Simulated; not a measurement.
# SiNi: which magnetic order is lowest

Aim: find out whether SiNi carries moments, and which collinear order costs least.

Calculated with an electronic-structure code; PBEsol; plane-wave spin-polarised DFT, collinear, default PAW files, self-consistent single point.

### 1. The structure

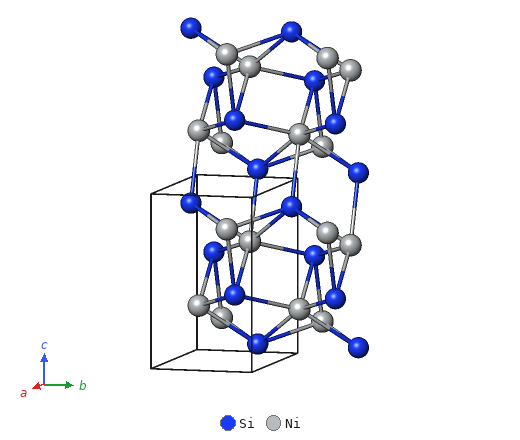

The cell as given, slightly off an axis (silicon blue, nickel light grey). 1×2×2 cells are drawn.

### 2. Run 1 (ferro ++++)

The density is converged from the given moments; the state reached depends on that start.

All moments start parallel, the simplest order.

The input, input.yaml:

```yaml
crystal:
  lattice:
    - [5.1731, 0.0, 0.0]
    - [0.0, 3.3381, 0.0]
    - [0.0, 0.0, 5.6049]
  atoms:
    - { symbol: Si, position: [0.32128, 0.75, 0.0825] }
    - { symbol: Si, position: [0.17872, 0.25, 0.5825] }
    - { symbol: Si, position: [0.82128, 0.75, 0.4175] }
    - { symbol: Si, position: [0.67872, 0.25, 0.9175] }
    - { symbol: Ni, position: [0.00779, 0.25, 0.18752], spin: 1.0 }
    - { symbol: Ni, position: [0.49221, 0.75, 0.68752], spin: 1.0 }
    - { symbol: Ni, position: [0.50779, 0.25, 0.31248], spin: 1.0 }
    - { symbol: Ni, position: [0.99221, 0.75, 0.81248], spin: 1.0 }
magnetization:
  spin_polarized: true
kpoints:
  mp_grid: { grid: [10, 14, 8] }
hamiltonian:
  xc: pbesol
scf:
  occupations: { method: fermi_dirac, width: 0.15 }
  lower_state_search: "off"
checkpoint:
  write: ground.run
  compress: false
  write_wavefunctions: false
  write_every: 100000
```

Started as:

```bash
dft run input.yaml --threads 4 --pin off --max-ram 8192MiB --backend cpu --events-out ev --progress --plain --runs-dir out
```

Numbers of over 12 decimals in the logs are rounded to 6 here.

The log of the run:

```text
band count auto-derived: 57 (N_el = 88.0; filled up to band 44; 56 by the electrons, moments and atoms)
Engine: dft, aarch64-unknown-linux-gnu
Pseudopotentials: kind: paw
Pseudopotential: Si, paw, valence charge 4, recommended cutoff 420 eV (normal), Si.paw
Pseudopotential: Ni, paw, valence charge 18, recommended cutoff 420 eV (normal), Ni.paw
Functional definition: PBEsol
  exchange = pbesol_x
  correlation = pbesol_c
Crystal: 8 atoms, lattice volume = 96.787 Å³
Basis set: ecut = 420 eV, 1905 PW (Γ)
Bands: 57, of which v1, the nominal top of the filled ones, is band 44 counted from 1 (43 counted from 0)
Symmetry: 8 space group operations
Space group: Pnma (ITA 62), of the structure as read, at distance tolerance 4.6e-5 Å
Magnetic group: BNS 62.441 (UNI 539), of the structure as read, at distance tolerance 4.6e-5 Å
k-points: 240 of 1120
Non-local potential: Si, projectors of the file, l = 0: 2, l = 1: 2, l = 2: 2
Non-local potential: Ni, projectors of the file, l = 0: 3, l = 1: 2, l = 2: 3, l = 3: 1
PAW form: soft (Blöchl's): semilocal exchange-correlation on the pseudo side does not see the compensation charge
PAW frozen core: Si, regenerated for the run's functional, and the local potential with it (the file was generated under x = pbe(κ = 0.804, μ = 0.219515), c = pbe(β = 0.066725))
PAW frozen core: Ni, regenerated for the run's functional, and the local potential with it (the file was generated under x = pbe(κ = 0.804, μ = 0.219515), c = pbe(β = 0.066725))
PAW one-centre angular grid: Si, 110 points (default); XC on 64 Gauss nodes
PAW one-centre angular grid: Ni, 590 points (default); XC on 64 Gauss nodes
Initial density: superposition of atomic densities (chi_scale 0.1, normalization cell)
Starting moments: Σ|m| = 4 μB on 4 of 8 sites
Initial wavefunctions: pseudopotential atomic-orbital guess
Functional: x = pbesol(κ = 0.804, μ = 0.123457), c = pbesol(β = 0.046)
SCF iter   1: F=—  HF=-25711.431388 eV  |F-HF|=—  |Δ(HF+E_count)|=         —  Δρ=1.11e-1 (↑4.03e-2 ↓1.11e-1)  dr2=7.82e0  dr2_m=4.54e0  M=0.481 μB ∫|m|=1.019 μB  β_m=0.30  ethr=3.10e-3  ⟨swp⟩=6.8  Hψ=106650  notcnv=0  defer=74
preconditioner: auto → Kerker (q_TF=auto, 2.685 Å⁻¹)  [metal: Δε(μ)=0.008 eV  Ē_g=8.770 eV  σ=0.150 eV  W_gap=0.01  n_scr=38 (ndim 8)  ℏωp=28.2 eV  f_vac=0.000  D(μ)=2.05/eV (n_scr^D=10)]
spin=Collinear: Kerker preconditioning applied to the charge; magnetization (m = ρ↑ − ρ↓) channel mixes plain (no charge-response kernel on spin).
SCF iter   2: F=—  HF=-25710.948213 eV  |F-HF|=—  |Δ(HF+E_count)|=   4.83e-1  Δρ=6.14e-2 (↑6.14e-2 ↓4.82e-2)  dr2=1.36e0  dr2_m=2.36e0  M=0.460 μB ∫|m|=0.960 μB  β_m=0.30  ethr=3.10e-3  ⟨swp⟩=2.3  Hψ=45112  notcnv=0  defer=1081
SCF iter   3: F=—  HF=-25710.807517 eV  |F-HF|=—  |Δ(HF+E_count)|=   1.41e-1  Δρ=5.01e-2 (↑3.57e-2 ↓5.01e-2)  dr2=1.31e0  dr2_m=1.48e0  M=0.336 μB ∫|m|=0.764 μB  β_m=0.30  ethr=1.55e-3  ⟨swp⟩=2.3  Hψ=38337  notcnv=0  defer=1047
SCF iter   4: F=—  HF=-25710.488286 eV  |F-HF|=—  |Δ(HF+E_count)|=   3.19e-1  Δρ=3.84e-2 (↑3.84e-2 ↓2.26e-2)  dr2=1.92e-1  dr2_m=8.14e-1  M=0.313 μB ∫|m|=0.684 μB  β_m=0.30  ethr=1.49e-3  ⟨swp⟩=2.2  Hψ=46927  notcnv=0  defer=1010
SCF iter   5: F=—  HF=-25710.546401 eV  |F-HF|=—  |Δ(HF+E_count)|=   5.81e-2  Δρ=2.82e-2 (↑2.82e-2 ↓2.04e-2)  dr2=4.99e-2  dr2_m=5.20e-1  M=0.241 μB ∫|m|=0.556 μB  β_m=0.30  ethr=2.18e-4  ⟨swp⟩=1.6  Hψ=31398  notcnv=0  defer=938
SCF iter   6: F=—  HF=-25710.578238 eV  |F-HF|=—  |Δ(HF+E_count)|=   3.18e-2  Δρ=1.94e-2 (↑1.92e-2 ↓1.94e-2)  dr2=8.82e-4  dr2_m=3.29e-1  M=0.188 μB ∫|m|=0.456 μB  β_m=0.30  ethr=5.67e-5  ⟨swp⟩=2.0  Hψ=43472  notcnv=0  defer=938
SCF iter   7: F=—  HF=-25710.598124 eV  |F-HF|=—  |Δ(HF+E_count)|=   1.99e-2  Δρ=1.65e-2 (↑1.43e-2 ↓1.65e-2)  dr2=2.56e-3  dr2_m=2.10e-1  M=0.147 μB ∫|m|=0.373 μB  β_m=0.30  ethr=1.00e-6  ⟨swp⟩=2.0  Hψ=46016  notcnv=0  defer=938
SCF iter   8: F=—  HF=-25710.613812 eV  |F-HF|=—  |Δ(HF+E_count)|=   1.57e-2  Δρ=1.30e-2 (↑1.16e-2 ↓1.30e-2)  dr2=1.43e-3  dr2_m=1.34e-1  M=0.116 μB ∫|m|=0.306 μB  β_m=0.30  ethr=1.00e-6  ⟨swp⟩=2.0  Hψ=48049  notcnv=0  defer=938
Mixer restart at iter 8: flushing history
spin-set hold released at iteration 8 (site moments contracting): the magnetisation degrees of freedom join the quasi-Newton model from the next iteration; the mixer history was flushed
SCF iter   9: F=—  HF=-25710.621663 eV  |F-HF|=—  |Δ(HF+E_count)|=   7.85e-3  Δρ=1.02e-2 (↑9.47e-3 ↓1.02e-2)  dr2=3.80e-4  dr2_m=8.54e-2  M=0.093 μB ∫|m|=0.251 μB  β_m=0.55  ethr=1.00e-6  ⟨swp⟩=2.1  Hψ=35606  notcnv=0  defer=928
SCF iter  10: F=—  HF=-25710.636018 eV  |F-HF|=—  |Δ(HF+E_count)|=   1.44e-2  Δρ=3.26e-3 (↑3.24e-4 ↓3.26e-3)  dr2=5.52e-3  dr2_m=2.77e-3  M=0.015 μB ∫|m|=0.057 μB  β_m=0.48  ethr=4.31e-7  ⟨swp⟩=2.6  Hψ=52884  notcnv=0  defer=911
SCF iter  11: F=—  HF=-25710.635686 eV  |F-HF|=—  |Δ(HF+E_count)|=   3.33e-4  Δρ=7.31e-4 (↑7.31e-4 ↓4.41e-4)  dr2=6.21e-4  dr2_m=8.31e-5  M=-0.000 μB ∫|m|=0.018 μB  β_m=0.64  ethr=4.31e-7  ⟨swp⟩=2.3  Hψ=50112  notcnv=0  defer=901
SCF iter  12: F=—  HF=-25710.635803 eV  |F-HF|=—  |Δ(HF+E_count)|=   1.17e-4  Δρ=4.76e-4 (↑4.76e-4 ↓2.66e-4)  dr2=3.08e-4  dr2_m=2.22e-5  M=0.000 μB ∫|m|=0.009 μB  β_m=0.82  ethr=4.31e-7  ⟨swp⟩=1.4  Hψ=30043  notcnv=0  defer=901
SCF iter  13: F=—  HF=-25710.635802 eV  |F-HF|=—  |Δ(HF+E_count)|=   1.30e-6  Δρ=3.52e-5 (↑3.52e-5 ↓1.96e-5)  dr2=2.06e-6  dr2_m=9.45e-8  M=0.000 μB ∫|m|=0.001 μB  β_m=0.75  ethr=3.50e-7  ⟨swp⟩=1.5  Hψ=30185  notcnv=0  defer=901
SCF iter  14: F=—  HF=-25710.635802 eV  |F-HF|=—  |Δ(HF+E_count)|=   1.82e-7  Δρ=2.86e-5 (↑1.83e-5 ↓2.86e-5)  dr2=1.27e-6  dr2_m=4.35e-8  M=0.000 μB ∫|m|=0.000 μB  β_m=0.88  ethr=2.34e-9  ⟨swp⟩=2.3  Hψ=42827  notcnv=0  defer=901
SCF iter  15: F=—  HF=-25710.635802 eV  |F-HF|=—  |Δ(HF+E_count)|=   3.11e-9  Δρ=9.40e-6 (↑5.17e-6 ↓9.40e-6)  dr2=1.23e-7  dr2_m=5.64e-9  M=0.000 μB ∫|m|=0.000 μB  β_m=0.79  ethr=1.45e-9  ⟨swp⟩=1.2  Hψ=27819  notcnv=0  defer=901
iter 16 did not close the SCF: its close was put off for a magnetic moment that had not settled (scf_convergence_deferred on its scf_iter line)
SCF iter  16: F=-25710.635802 eV  HF=-25710.635802 eV  |F-HF|=4.33e-9  |Δ(HF+E_count)|=   1.26e-9  Δρ=1.83e-6 (↑1.33e-6 ↓1.83e-6)  dr2=5.85e-9  dr2_m=1.08e-10  M=0.000 μB ∫|m|=0.000 μB  β_m=0.89  ethr=1.14e-10  ⟨swp⟩=2.1  Hψ=50612  notcnv=0
SCF iter  17: F=-25710.635802 eV  HF=-25710.635802 eV  |F-HF|=1.09e-11  |Δ(HF+E_count)|=  1.06e-10  Δρ=1.09e-7 (↑8.20e-8 ↓1.09e-7)  dr2=2.55e-11  dr2_m=2.07e-12  M=0.000 μB ∫|m|=0.000 μB  ethr=6.65e-12  ⟨swp⟩=1.4  Hψ=65226  notcnv=0
WARN: the starting moments were not kept: the SCF closed with an absolute magnetisation of 2.8e-6 μB, where they sum to 4 μB in size (4 sites). That is at most 0.1 of that sum. Measured as dr2_m measures the in/out step, that magnetisation stands 1.7e-12 eV from none, at or under the dr2_threshold of 1.0e-7 eV: it is no larger than a step whose dr2_m would equal this threshold. The system may hold no moment; this SCF [...]
SCF 1 converged in 17 iterations: F = -25710.635802 eV  dr2 = 2.55e-11
  greatest PAW one-centre occupation: 1.001 electrons in one spin orbital (limit 2), on the Ni atom at site 6 (counted from 0), in its partial waves of l = 1
SCF converged after 17 iterations
Magnetization: 0.0000 μB (44.0000 up, 44.0000 down)
Absolute magnetization: 0.0000 μB (∫|ρ↑−ρ↓|, with the PAW one-centre terms)
Spin contamination: 0.0000 ħ² per cell (⟨S²⟩ above its minimum at these occupations)
Per-site moments (μB) at R_I (Å): [(-1.1819304099384042e-7, 0.939591), (-1.1819304095503848e-7, 0.939591), (-1.1819304112220258e-7, 0.939591), (-1.1819304091105127e-7, 0.939591), (3.0456834281316333e-7, 0.939591), (3.0456834299138234e-7, 0.939591), (3.0456834295961723e-7, 0.939591), (3.0456834304305845e-7, 0.939591)]
Free energy (F): -25710.635802 eV
Harris-Foulkes:  -25710.635802 eV  (|F-HF|=1.09e-11)
Internal energy: -25710.467008 eV  (E = F + TS)
E sigma→0 (E₀):  -25710.551405 eV
Entropy (-TS):   -0.168794 eV (-21.099 meV/atom)
Fermi energy:    14.617059 eV
--- Per-component energies (eV) ---
  E_band       = -1307.312685
  E_kinetic    = 1311.764307
  E_local      = -17841.100587  (includes V_loc(G=0)·N_el)
  E_nonlocal   = 2640.752371
  E_hartree    = 7660.669912
  E_xc         = -566.447728
  E_vxc        = -637.644306  (∫ρ·V_xc dr)
  E_paw        = -8373.907288  (= ΣΔE_a)
  E_vpaw       = -2102.425923  (= ΣTr[D̂ρ^β])
  E_aug_tail   = 0.002147  (compensation charges beyond the density's cutoff)
  E_ewald      = -10543.115540
  E_core_change = 0.915398  (= ΣΔE_core)
  E_smearing   = -0.168794  (= −TS)
  E_closure    = 0.000000  (closes the sum)
  Σ components = -25710.635802   (vs F -25710.635802, Δ=0.00e0)
```

Wall time 58 s (4 threads of Arm Neoverse V2, shared host); peak memory 1.7 GiB.

In the SCF lines HF is the Harris–Foulkes energy and dr2 the Hartree energy of the density residual, in eV; the loop may stop once dr2 is under the threshold and the program's other checks hold. Hψ counts applications of the Hamiltonian.

The site moment vanishes on all atoms.

The run ends non-magnetic by the rule used here (no moment over 0.15 μB; the largest is 0.000).

### 3. Order 2, typed as antiferro ++−−

Opposed moments come next; the k mesh has the same density, so that energies compare.

Changes to input.yaml since step 2:

```diff
@@ -12,4 +12,4 @@
     - { symbol: Ni, position: [0.49221, 0.75, 0.68752], spin: 1.0 }
-    - { symbol: Ni, position: [0.50779, 0.25, 0.31248], spin: 1.0 }
-    - { symbol: Ni, position: [0.99221, 0.75, 0.81248], spin: 1.0 }
+    - { symbol: Ni, position: [0.50779, 0.25, 0.31248], spin: -1.0 }
+    - { symbol: Ni, position: [0.99221, 0.75, 0.81248], spin: -1.0 }
 magnetization:
```

The log of the run:

```text
[...]
Crystal: 8 atoms, lattice volume = 96.787 Å³
Basis set: ecut = 420 eV, 1905 PW (Γ)
Bands: 57, of which v1, the nominal top of the filled ones, is band 44 counted from 1 (43 counted from 0)
Symmetry: 4 space group operations
[...]
k-points: 240 of 1120 (time reversal used)
[...]
Starting moments: Σ|m| = 4 μB on 4 of 8 sites
Starting magnetic order: antiferromagnet; an inversion exchanges its spin sublattices: spin-degenerate at every k-point
[...]
SCF iter   1: F=—  HF=-25711.473100 eV  |F-HF|=—  |Δ(HF+E_count)|=         —  Δρ=8.11e-2 (↑8.11e-2 ↓8.11e-2)  dr2=7.78e0  dr2_m=4.19e0  M=-0.000 μB ∫|m|=0.998 μB  β_m=0.30  ethr=3.10e-3  ⟨swp⟩=6.2  Hψ=104584  notcnv=0  defer=425
[...]
SCF iter  18: F=-25710.635802 eV  HF=-25710.635802 eV  |F-HF|=7.28e-11  |Δ(HF+E_count)|=  1.31e-10  Δρ=3.96e-7 (↑3.96e-7 ↓3.05e-7)  dr2=1.89e-10  dr2_m=4.64e-11  M=-0.000 μB ∫|m|=0.000 μB  ethr=3.27e-11  ⟨swp⟩=1.0  Hψ=61640  notcnv=0
[...]
SCF 1 converged in 18 iterations: F = -25710.635802 eV  dr2 = 1.89e-10
[...]
SCF converged after 18 iterations
Magnetization: -0.0000 μB (44.0000 up, 44.0000 down)
Absolute magnetization: 0.0000 μB (∫|ρ↑−ρ↓|, with the PAW one-centre terms)
[...]
Per-site moments (μB) at R_I (Å): [(1.9581651550747925e-7, 0.939591), (1.9581651554278319e-7, 0.939591), (-1.8631503971634502e-7, 0.939591), (-1.8631503940171466e-7, 0.939591), (8.920116621552556e-7, 0.939591), (8.920116621823661e-7, 0.939591), (-1.1256482276648715e-6, 0.939591), (-1.125648227613715e-6, 0.939591)]
Free energy (F): -25710.635802 eV
[...]
Internal energy: -25710.467008 eV  (E = F + TS)
E sigma→0 (E₀):  -25710.551405 eV
Entropy (-TS):   -0.168794 eV (-21.099 meV/atom)
Fermi energy:    14.617060 eV
[...]
```

Run time: 1.8 min. Hardware: 4 threads; peak memory 1.8 GiB; 7.2 min of CPU time.

The site moment vanishes on all atoms.

The run ends non-magnetic by the rule used here (no moment over 0.15 μB; the largest is 0.000).

### 4. Results

```json
{
  "lowest state found": "non-magnetic",
  "starts that kept a moment": "0 of 2"
}
```

What this shows: None of the 2 starts keeps a moment, so these runs find no magnetism at this level; orders in larger cells may still exist. The runs' energies spread over under 0.001 meV an atom.

Caveats: Only free energies at a smearing of 0.15 eV are compared; with states at the Fermi level the differences shift at zero width. Only 1 distinct end states were reached, which is no proof of the ground state: further patterns and wavevectors are not in the ranking. The cell is a database entry; whether it is the phase that this substance takes at low temperature was not checked, so the results belong to this structure alone. The program's own search for lower states was off in the run that this rests on.

[Logs and program files are shortened in this print: banners, set-up blocks, solver, clock and traceback lines can be left out without a mark of their own.]

[Logs are printed without paths, hosts, clocks, repeated set-up lines and the standing remarks that a program may print on its own settings, such as how far it seeks lower states.]

[Hosts, paths, dates, database ids (printed as entryN), source tags and the programs' standing remarks are cut or masked in the printed files.]

[Where a cell is said to come from a database of computed structures, the database is the Materials Project.]
